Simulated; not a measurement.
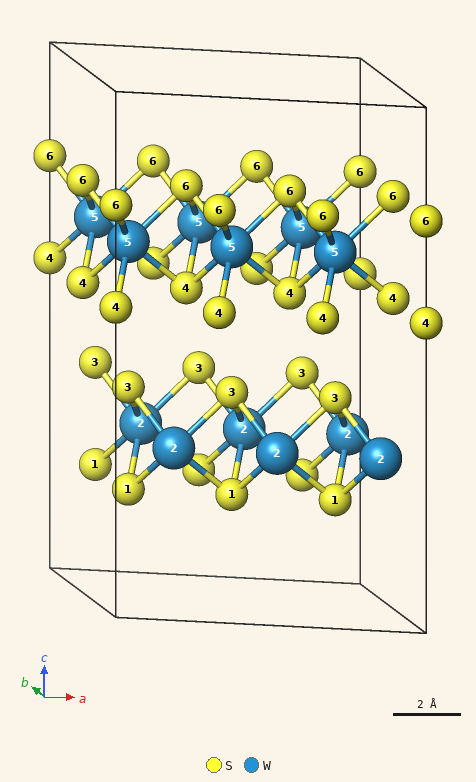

Figure 1. The starting structure (ball-and-stick view of the 3 × 2 repeat of the cell, with the vacuum cut short, seen slightly off an axis; atoms are numbered from 1 in the order of the input). Near neighbours in the crystal (not all of them lie inside the picture): S has 3 W at 2.41 Å; W has 6 S at 2.41 Å.

Run report: WS$_{2}$, geometry relaxation (part 1 of 2)

WS$_{2}$ (slab, 6 atoms in the cell), computed with DFT PBE, scalar-relativistic, plane waves, PAW, no spin polarisation.

The structure derives from an entry of the Crystallography Open Database. Figures and captions count atoms from 1; the log counts them from 0 in places.

### The input
```yaml
crystal:
  lattice:
    - [3.1582749028, 0.0, 0.0]
    - [-1.5791374514, 2.735146298, 0.0]
    - [0.0, 0.0, 44.3688380887]
  atoms:
    - { symbol: S, position: [0.3333333333, 0.6666666667, 0.3961848947] }
    - { symbol: W, position: [0.6666666667, 0.3333333333, 0.4317161011] }
    - { symbol: S, position: [0.3333333333, 0.6666666667, 0.4671582963] }
    - { symbol: S, position: [0.0, 0.0, 0.5328385783] }
    - { symbol: W, position: [0.3333333333, 0.6666666667, 0.5683047971] }
    - { symbol: S, position: [0.0, 0.0, 0.6038240623] }
  periodic: [true, true, false]
basis:
  ecutwfc: 420
kpoints:
  mp_grid: { grid: [12, 12, 1] }
hamiltonian:
  xc: pbe
scf:
  occupations: { method: gaussian, width: 0.02 }
output:
  forces: true
  stress: true
  eigenvalues: true
  write_density: true
  write_potential: true
  elf: true
  volumetric_format: npy
relax:
  adjacent_minimum: "off"
  f_tol: 0.005
  max_steps: 50
  cell: { stress_2d_tol: 0.02 }
```

Hardware: 2 threads of Intel Xeon @ 2.50GHz (Skylake/Cascade Lake), 32 GiB of memory available, shared host.

Command:
```bash
dft run input.yaml --threads 2 --pin off --max-ram 5120MiB --backend cpu --events-out ev --progress --plain --runs-dir out
```

### What the program printed
```
Engine: dft, x86_64-unknown-linux-gnu
Pseudopotentials: kind: paw
Pseudopotential: S, paw, valence charge 6, recommended cutoff 420 eV (normal), S.paw
Pseudopotential: W, paw, valence charge 14, recommended cutoff 420 eV (normal), W.paw
Functional definition: PBE
  parameter kappa = 0.804
  parameter beta = 0.06672455060314922
  exchange = pbe_x(kappa = kappa, mu = beta*pi^2/3)
  correlation = pbe_c(beta = beta)
Crystal: 6 atoms, lattice volume = 383.273 Å³
Basis set: ecut = 420 eV, 7397 PW (Γ), exchange–correlation on 48×48×600 points (8 copies of the dense FFT grid, shifted against one another)
Bands: 32, of which v1, the nominal top of the filled ones, is band 26 counted from 1 (25 counted from 0)
Symmetry: 6 space group operations
Space group: P3m1 (ITA 156), of the structure as read, at distance tolerance 7.3e-5 Å
k-points: 19 of 144 (time reversal used)
Non-local potential: S, projectors of the file, l = 0: 2, l = 1: 2, l = 2: 2
Non-local potential: W, projectors of the file, l = 0: 3, l = 1: 2, l = 2: 2, l = 3: 1
PAW form: soft (Blöchl's): semilocal exchange-correlation on the pseudo side does not see the compensation charge
PAW one-centre angular grid: S, 110 points (default); XC on 64 Gauss nodes
PAW one-centre angular grid: W, 590 points (default); XC on 64 Gauss nodes
Initial density: superposition of atomic densities (neutral atoms: chi_scale 0, normalization atom), corrected by the library's trained network
Initial wavefunctions: pseudopotential atomic-orbital guess
Functional: x = pbe(κ = 0.804, μ = 0.2195149727645171), c = pbe(β = 0.06672455060314922)
SCF iter   1: F=—  HF=-24382.769931 eV  |F-HF|=—  |Δ(HF+E_count)|=         —  Δρ=2.92e-3  dr2=4.04e-2  ethr=1.77e-3  ⟨swp⟩=14.4  Hψ=4655  notcnv=0
preconditioner: auto → Resta (q_TF=auto, 1.956 Å⁻¹)  ε∞=2.8  [insulator: Δε(μ)=1.358 eV  Ē_g=8.401 eV  σ=0.020 eV  W_gap=1.00  n_scr=26 (ndim 8)  ℏωp=11.4 eV  f_vac=0.709  D(μ)=0.00/eV (n_scr^D=0)  ε∞_Penn≈2.8  vacuum switching on, ρ_ref=5.1e-3 e/Å³]
SCF iter   2: F=—  HF=-24382.780192 eV  |F-HF|=—  |Δ(HF+E_count)|=   1.03e-2  Δρ=1.78e-3  dr2=3.12e-2  ethr=7.77e-5  ⟨swp⟩=4.9  Hψ=1844  notcnv=0  defer=26
SCF iter   3: F=—  HF=-24382.779026 eV  |F-HF|=—  |Δ(HF+E_count)|=   1.17e-3  Δρ=1.15e-3  dr2=2.76e-3  ethr=6.00e-5  ⟨swp⟩=3.7  Hψ=1071  notcnv=0  defer=26
SCF iter   4: F=—  HF=-24382.782443 eV  |F-HF|=—  |Δ(HF+E_count)|=   3.42e-3  Δρ=4.94e-4  dr2=2.14e-3  ethr=5.31e-6  ⟨swp⟩=4.0  Hψ=1521  notcnv=0  defer=26
SCF iter   5: F=—  HF=-24382.782448 eV  |F-HF|=—  |Δ(HF+E_count)|=   5.04e-6  Δρ=1.03e-4  dr2=5.01e-5  ethr=4.12e-6  ⟨swp⟩=2.4  Hψ=818  notcnv=0  defer=26
SCF iter   6: F=—  HF=-24382.782328 eV  |F-HF|=—  |Δ(HF+E_count)|=   1.19e-4  Δρ=4.42e-5  dr2=1.08e-5  ethr=9.64e-8  ⟨swp⟩=3.1  Hψ=1420  notcnv=0  defer=26
SCF iter   7: F=—  HF=-24382.782332 eV  |F-HF|=—  |Δ(HF+E_count)|=   3.29e-6  Δρ=2.02e-5  dr2=7.98e-6  ethr=2.08e-8  ⟨swp⟩=3.3  Hψ=1196  notcnv=0  defer=26
SCF iter   8: F=—  HF=-24382.782331 eV  |F-HF|=—  |Δ(HF+E_count)|=   4.51e-7  Δρ=1.02e-5  dr2=1.25e-6  ethr=1.54e-8  ⟨swp⟩=2.5  Hψ=857  notcnv=0  defer=26
SCF iter   9: F=—  HF=-24382.782331 eV  |F-HF|=—  |Δ(HF+E_count)|=   1.35e-7  Δρ=5.49e-6  dr2=2.49e-7  ethr=2.40e-9  ⟨swp⟩=3.2  Hψ=1151  notcnv=0  defer=26
SCF iter  10: F=-24382.782331 eV  HF=-24382.782331 eV  |F-HF|=3.39e-8  |Δ(HF+E_count)|=   2.00e-8  Δρ=2.69e-6  dr2=5.83e-8  ethr=1.92e-10  ⟨swp⟩=25.6  Hψ=7502  notcnv=0
SCF 1 converged in 10 iterations: F = -24382.782331 eV  dr2 = 5.83e-8
  greatest PAW one-centre occupation: 1.000 electrons in one spin orbital (limit 2), on the W atom at site 4 (counted from 0), in its partial waves of l = 0
relax step   1: F+E_penalty+E_count = -24382.78233127 eV  Δ(F+E_penalty+E_count) = +0.000e0 eV  max|allowed force component| = 1.143e-1 eV/Å  Δτ_max = 0.0000 Å  P = +4.313 N/m  Ω = 383.273 Å³  fix = [c, alpha, beta]  reactions: c +0.000 N/m  (10 SCF iters, dr2 threshold 1.00e-7 eV, accepted)
Crystal: 6 atoms, lattice volume = 397.145 Å³
Basis set: ecut = 420 eV, 7841 PW (Γ), exchange–correlation on 48×48×600 points (8 copies of the dense FFT grid, shifted against one another)
Initial density: handed on by an earlier stage of this run
Initial wavefunctions: those handed on with the density
iter 1 solved again at ethr=5.74e-4 eV; its pass at ethr=3.10e-3 eV (dr2=2.98e-1 eV) is discarded
SCF iter   1: F=—  HF=-24382.865782 eV  |F-HF|=—  |Δ(HF+E_count)|=         —  Δρ=9.69e-3  dr2=3.03e-1  ethr=5.74e-4  ⟨swp⟩=2.1  Hψ=5182  notcnv=0
preconditioner: auto → Resta (q_TF=auto, 1.944 Å⁻¹)  ε∞=2.8  [insulator: Δε(μ)=1.179 eV  Ē_g=8.306 eV  σ=0.020 eV  W_gap=1.00  n_scr=26 (ndim 8)  ℏωp=11.2 eV  f_vac=0.702  D(μ)=0.00/eV (n_scr^D=0)  ε∞_Penn≈2.8  vacuum switching on, ρ_ref=5.0e-3 e/Å³]
SCF iter   2: F=—  HF=-24382.849001 eV  |F-HF|=—  |Δ(HF+E_count)|=   1.68e-2  Δρ=4.63e-3  dr2=1.72e-1  ethr=5.74e-4  ⟨swp⟩=4.2  Hψ=1068  notcnv=0  defer=4
SCF iter   3: F=—  HF=-24382.839551 eV  |F-HF|=—  |Δ(HF+E_count)|=   9.45e-3  Δρ=3.42e-3  dr2=7.75e-2  ethr=3.30e-4  ⟨swp⟩=4.4  Hψ=1158  notcnv=0  defer=6
SCF iter   4: F=—  HF=-24382.836438 eV  |F-HF|=—  |Δ(HF+E_count)|=   3.11e-3  Δρ=7.68e-4  dr2=3.43e-3  ethr=1.49e-4  ⟨swp⟩=4.2  Hψ=1184  notcnv=0  defer=4
SCF iter   5: F=—  HF=-24382.836038 eV  |F-HF|=—  |Δ(HF+E_count)|=   4.00e-4  Δρ=4.68e-4  dr2=6.95e-4  ethr=6.60e-6  ⟨swp⟩=3.9  Hψ=1359  notcnv=0  defer=7
SCF iter   6: F=—  HF=-24382.836934 eV  |F-HF|=—  |Δ(HF+E_count)|=   8.95e-4  Δρ=6.87e-4  dr2=2.65e-3  ethr=1.34e-6  ⟨swp⟩=3.9  Hψ=1714  notcnv=0  defer=6  recentre
SCF iter   7: F=—  HF=-24382.835981 eV  |F-HF|=—  |Δ(HF+E_count)|=   9.52e-4  Δρ=1.58e-4  dr2=7.59e-5  ethr=1.34e-6  ⟨swp⟩=3.6  Hψ=1608  notcnv=0  defer=7
SCF iter   8: F=—  HF=-24382.835841 eV  |F-HF|=—  |Δ(HF+E_count)|=   1.40e-4  Δρ=5.03e-5  dr2=4.12e-5  ethr=1.46e-7  ⟨swp⟩=3.5  Hψ=1322  notcnv=0  defer=5
SCF iter   9: F=—  HF=-24382.835841 eV  |F-HF|=—  |Δ(HF+E_count)|=   5.52e-7  Δρ=1.47e-5  dr2=9.40e-7  ethr=7.93e-8  ⟨swp⟩=3.1  Hψ=1010  notcnv=0  defer=4
SCF iter  10: F=-24382.835841 eV  HF=-24382.835841 eV  |F-HF|=1.21e-7  |Δ(HF+E_count)|=   6.45e-7  Δρ=7.07e-6  dr2=2.94e-7  ethr=1.15e-9  ⟨swp⟩=29.7  Hψ=8124  notcnv=0
SCF 2 converged in 10 iterations: F = -24382.835841 eV  dr2 = 2.94e-7
[... from here on the iterations of each SCF are left out, up to the last one ...]
relax step   2: F+E_penalty+E_count = -24382.83584127 eV  Δ(F+E_penalty+E_count) = -5.351e-2 eV  max|allowed force component| = 2.281e-1 eV/Å  Δτ_max = 0.1913 Å  P = -1.816 N/m  Ω = 397.145 Å³  energy of the carried Pulay correction = -6.759e-4 eV  fix = [c, alpha, beta]  reactions: c -0.000 N/m  (10 SCF iters, dr2 threshold 6.00e-7 eV, accepted)
Crystal: 6 atoms, lattice volume = 390.076 Å³
Basis set: ecut = 420 eV, 7697 PW (Γ), exchange–correlation on 48×48×600 points (8 copies of the dense FFT grid, shifted against one another)
preconditioner: auto → Resta (q_TF=auto, 1.950 Å⁻¹)  ε∞=2.8  [insulator: Δε(μ)=1.506 eV  Ē_g=8.331 eV  σ=0.020 eV  W_gap=1.00  n_scr=26 (ndim 8)  ℏωp=11.3 eV  f_vac=0.695  D(μ)=0.00/eV (n_scr^D=0)  ε∞_Penn≈2.8  vacuum switching on, ρ_ref=5.0e-3 e/Å³]
SCF 3 converged in 10 iterations: F = -24382.866599 eV  dr2 = 1.69e-8
relax step   3: F+E_penalty+E_count = -24382.86659919 eV  Δ(F+E_penalty+E_count) = -3.076e-2 eV  max|allowed force component| = 7.546e-2 eV/Å  Δτ_max = 0.1464 Å  P = +0.595 N/m  Ω = 390.076 Å³  energy of the carried Pulay correction = -3.345e-4 eV  fix = [c, alpha, beta]  reactions: c +0.000 N/m  (10 SCF iters, dr2 threshold 6.00e-7 eV, accepted)
Crystal: 6 atoms, lattice volume = 389.766 Å³
Basis set: ecut = 420 eV, 7673 PW (Γ), exchange–correlation on 48×48×600 points (8 copies of the dense FFT grid, shifted against one another)
preconditioner: auto → Resta (q_TF=auto, 1.950 Å⁻¹)  ε∞=2.8  [insulator: Δε(μ)=1.622 eV  Ē_g=8.314 eV  σ=0.020 eV  W_gap=1.00  n_scr=26 (ndim 8)  ℏωp=11.3 eV  f_vac=0.692  D(μ)=0.00/eV (n_scr^D=0)  ε∞_Penn≈2.8  vacuum switching on, ρ_ref=5.0e-3 e/Å³]
SCF 4 converged in 9 iterations: F = -24382.872007 eV  dr2 = 8.02e-8
relax step   4: F+E_penalty+E_count = -24382.87200654 eV  Δ(F+E_penalty+E_count) = -5.407e-3 eV  max|allowed force component| = 1.466e-2 eV/Å  Δτ_max = 0.0847 Å  P = +0.355 N/m  Ω = 389.766 Å³  energy of the carried Pulay correction = -3.194e-4 eV  fix = [c, alpha, beta]  reactions: c +0.000 N/m  (9 SCF iters, dr2 threshold 3.56e-7 eV, accepted)
Crystal: 6 atoms, lattice volume = 390.153 Å³
preconditioner: auto → Resta (q_TF=auto, 1.950 Å⁻¹)  ε∞=2.8  [insulator: Δε(μ)=1.674 eV  Ē_g=8.303 eV  σ=0.020 eV  W_gap=1.00  n_scr=26 (ndim 8)  ℏωp=11.3 eV  f_vac=0.689  D(μ)=0.00/eV (n_scr^D=0)  ε∞_Penn≈2.8  vacuum switching on, ρ_ref=5.0e-3 e/Å³]
SCF 5 converged in 10 iterations: F = -24382.875612 eV  dr2 = 1.96e-8
relax step   5: F+E_penalty+E_count = -24382.87561211 eV  Δ(F+E_penalty+E_count) = -3.606e-3 eV  max|allowed force component| = 4.866e-2 eV/Å  Δτ_max = 0.1055 Å  P = +0.015 N/m  Ω = 390.153 Å³  energy of the carried Pulay correction = -3.383e-4 eV  fix = [c, alpha, beta]  reactions: c +0.000 N/m  (10 SCF iters, dr2 threshold 8.53e-8 eV, accepted)
Crystal: 6 atoms, lattice volume = 390.476 Å³
preconditioner: auto → Resta (q_TF=auto, 1.950 Å⁻¹)  ε∞=2.8  [insulator: Δε(μ)=1.659 eV  Ē_g=8.305 eV  σ=0.020 eV  W_gap=1.00  n_scr=26 (ndim 8)  ℏωp=11.3 eV  f_vac=0.688  D(μ)=0.00/eV (n_scr^D=0)  ε∞_Penn≈2.8  vacuum switching on, ρ_ref=5.0e-3 e/Å³]
SCF 6 converged in 7 iterations: F = -24382.876469 eV  dr2 = 1.20e-7
relax step   6: F+E_penalty+E_count = -24382.87646932 eV  Δ(F+E_penalty+E_count) = -8.572e-4 eV  max|allowed force component| = 3.024e-2 eV/Å  Δτ_max = 0.0423 Å  P = +0.121 N/m  Ω = 390.476 Å³  energy of the carried Pulay correction = -3.540e-4 eV  fix = [c, alpha, beta]  reactions: c +0.000 N/m  (7 SCF iters, dr2 threshold 1.48e-7 eV, accepted)
Crystal: 6 atoms, lattice volume = 390.497 Å³
preconditioner: auto → Resta (q_TF=auto, 1.950 Å⁻¹)  ε∞=2.8  [insulator: Δε(μ)=1.692 eV  Ē_g=8.303 eV  σ=0.020 eV  W_gap=1.00  n_scr=26 (ndim 8)  ℏωp=11.3 eV  f_vac=0.686  D(μ)=0.00/eV (n_scr^D=0)  ε∞_Penn≈2.8  vacuum switching on, ρ_ref=5.0e-3 e/Å³]
SCF 7 converged in 10 iterations: F = -24382.877487 eV  dr2 = 2.53e-8
relax step   7: F+E_penalty+E_count = -24382.87748688 eV  Δ(F+E_penalty+E_count) = -1.018e-3 eV  max|allowed force component| = 1.137e-2 eV/Å  Δτ_max = 0.0785 Å  P = +0.024 N/m  Ω = 390.497 Å³  energy of the carried Pulay correction = -3.550e-4 eV  fix = [c, alpha, beta]  reactions: c +0.000 N/m  (10 SCF iters, dr2 threshold 5.72e-8 eV, accepted)
Crystal: 6 atoms, lattice volume = 390.420 Å³
preconditioner: auto → Resta (q_TF=auto, 1.950 Å⁻¹)  ε∞=2.8  [insulator: Δε(μ)=1.720 eV  Ē_g=8.301 eV  σ=0.020 eV  W_gap=1.00  n_scr=26 (ndim 8)  ℏωp=11.3 eV  f_vac=0.688  D(μ)=0.00/eV (n_scr^D=0)  ε∞_Penn≈2.8  vacuum switching on, ρ_ref=5.0e-3 e/Å³]
SCF 8 converged in 11 iterations: F = -24382.877876 eV  dr2 = 9.96e-10
relax step   8: F+E_penalty+E_count = -24382.87787588 eV  Δ(F+E_penalty+E_count) = -3.890e-4 eV  max|allowed force component| = 1.654e-3 eV/Å  Δτ_max = 0.0735 Å  P = -0.000 N/m  Ω = 390.420 Å³  energy of the carried Pulay correction = -3.512e-4 eV  fix = [c, alpha, beta]  reactions: c -0.000 N/m  (11 SCF iters, dr2 threshold 8.08e-9 eV, accepted)
Crystal: 6 atoms, lattice volume = 390.415 Å³
preconditioner: auto → Resta (q_TF=auto, 1.950 Å⁻¹)  ε∞=2.8  [insulator: Δε(μ)=1.731 eV  Ē_g=8.298 eV  σ=0.020 eV  W_gap=1.00  n_scr=26 (ndim 8)  ℏωp=11.3 eV  f_vac=0.689  D(μ)=0.00/eV (n_scr^D=0)  ε∞_Penn≈2.8  vacuum switching on, ρ_ref=5.0e-3 e/Å³]
SCF 9 converged in 13 iterations: F = -24382.877929 eV  dr2 = 2.26e-12
relax step   9: F+E_penalty+E_count = -24382.87792855 eV  Δ(F+E_penalty+E_count) = -5.267e-5 eV  max|allowed force component| = 7.806e-4 eV/Å  Δτ_max = 0.0331 Å  P = -0.001 N/m  Ω = 390.415 Å³  energy of the carried Pulay correction = -3.510e-4 eV  fix = [c, alpha, beta]  reactions: c -0.000 N/m  (13 SCF iters, accepted)
Crystal: 6 atoms, lattice volume = 390.412 Å³
preconditioner: auto → Resta (q_TF=auto, 1.950 Å⁻¹)  ε∞=2.8  [insulator: Δε(μ)=1.735 eV  Ē_g=8.298 eV  σ=0.020 eV  W_gap=1.00  n_scr=26 (ndim 8)  ℏωp=11.3 eV  f_vac=0.689  D(μ)=0.00/eV (n_scr^D=0)  ε∞_Penn≈2.8  vacuum switching on, ρ_ref=5.0e-3 e/Å³]
SCF 10 converged in 12 iterations: F = -24382.877933 eV  dr2 = 2.52e-12
relax step  10: F+E_penalty+E_count = -24382.87793343 eV  Δ(F+E_penalty+E_count) = -4.883e-6 eV  max|allowed force component| = 6.425e-5 eV/Å  Δτ_max = 0.0123 Å  P = +0.000 N/m  Ω = 390.412 Å³  energy of the carried Pulay correction = -3.509e-4 eV  fix = [c, alpha, beta]  reactions: c +0.000 N/m  (12 SCF iters, accepted)
Initial wavefunctions: pseudopotential atomic-orbital guess (no wavefunctions were taken with the density)
iter 1 solved again at ethr=1.18e-7 eV; its pass at ethr=3.10e-3 eV (dr2=6.11e-5 eV) is discarded
SCF iter   1: F=—  HF=-24382.877901 eV  |F-HF|=—  |Δ(HF+E_count)|=         —  Δρ=4.17e-5  dr2=2.71e-7  ethr=1.18e-7  ⟨swp⟩=7.1  Hψ=8150  notcnv=0
SCF iter   2: F=—  HF=-24382.878076 eV  |F-HF|=—  |Δ(HF+E_count)|=   1.75e-4  Δρ=2.10e-5  dr2=6.65e-8  ethr=5.22e-10  ⟨swp⟩=4.0  Hψ=1672  notcnv=0
SCF iter   3: F=—  HF=-24382.878286 eV  |F-HF|=—  |Δ(HF+E_count)|=   2.10e-4  Δρ=1.27e-6  dr2=2.09e-8  ethr=1.28e-10  ⟨swp⟩=4.4  Hψ=1575  notcnv=0
SCF iter   4: F=—  HF=-24382.878286 eV  |F-HF|=—  |Δ(HF+E_count)|=   7.16e-7  Δρ=5.22e-7  dr2=8.05e-10  ethr=4.02e-11  ⟨swp⟩=2.6  Hψ=885  notcnv=0
SCF iter   5: F=—  HF=-24382.878287 eV  |F-HF|=—  |Δ(HF+E_count)|=   5.55e-7  Δρ=2.36e-7  dr2=6.95e-10  ethr=1.55e-12  ⟨swp⟩=3.9  Hψ=1451  notcnv=0
SCF iter   6: F=—  HF=-24382.878287 eV  |F-HF|=—  |Δ(HF+E_count)|=   6.72e-8  Δρ=9.83e-8  dr2=1.02e-10  ethr=1.34e-12  ⟨swp⟩=2.4  Hψ=820  notcnv=0
SCF iter   7: F=—  HF=-24382.878287 eV  |F-HF|=—  |Δ(HF+E_count)|=   1.51e-8  Δρ=2.96e-8  dr2=1.68e-11  ethr=1.00e-12  ⟨swp⟩=1.4  Hψ=630  notcnv=0
SCF iter   8: F=—  HF=-24382.878287 eV  |F-HF|=—  |Δ(HF+E_count)|=   2.56e-9  Δρ=1.38e-8  dr2=3.49e-12  ethr=1.00e-12  ⟨swp⟩=10.8  Hψ=4827  notcnv=0
SCF iter   9: F=-24382.878287 eV  HF=-24382.878287 eV  |F-HF|=6.91e-11  |Δ(HF+E_count)|=  1.09e-11  Δρ=9.37e-9  dr2=1.22e-12  ethr=1.00e-12  ⟨swp⟩=7.4  Hψ=3055  notcnv=0
SCF 11 converged in 9 iterations: F = -24382.878287 eV  dr2 = 1.22e-12
relax step  11: F+E_penalty+E_count = -24382.87828709 eV  Δ(F+E_penalty+E_count) = -3.537e-4 eV  max|allowed force component| = 1.511e-4 eV/Å  Δτ_max = 0.0000 Å  P = +0.001 N/m  Ω = 390.412 Å³  fix = [c, alpha, beta]  reactions: c +0.000 N/m  stress off target by 5.08e-4 N/m on what of the cell is left free  SCF on the basis re-selected at this cell (its energy is not comparable with the rows above)  (9 SCF iters)
```

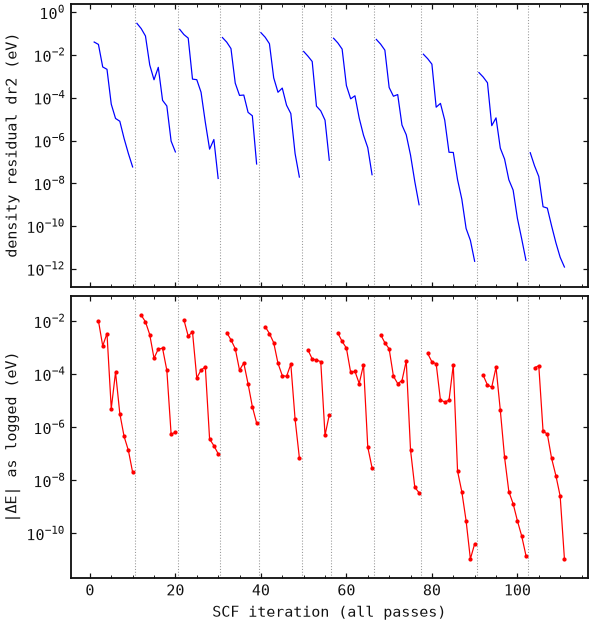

Figure 2. Convergence of the self-consistent field: density residual dr2 and size of the energy change against the SCF iteration. The dotted lines part the SCF passes of the relaxation: geometry steps, rejected trials and re-solves on a re-selected basis. The 11 passes take 7 to 13 iterations each, 111 in all.

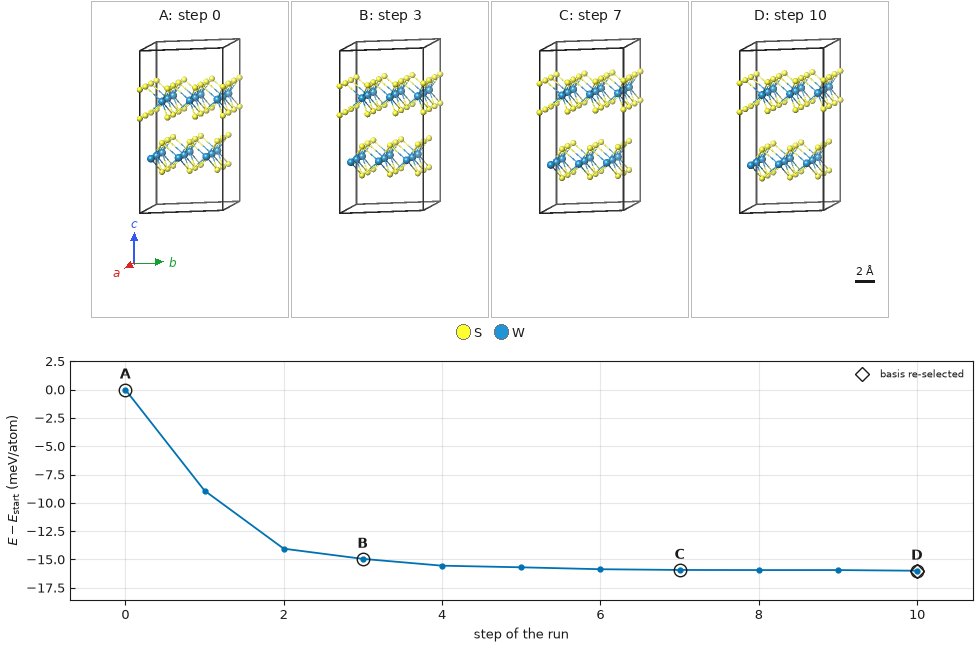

Figure 3. Frames of the relaxation (ball-and-stick view of the 3 × 3 repeat of the cell, with the vacuum cut short, seen slightly off an axis) above the curves, on which the letters mark them (the first geometry is step 0 here and step 1 in the log).

Run time: the PBE cell relaxation behind this (6 atoms in its input) took 2.8 min of wall time on 2 threads of Intel Xeon Platinum 8259CL (Skylake/Cascade Lake). The machine was shared, so the time is rough. The program was a development build.
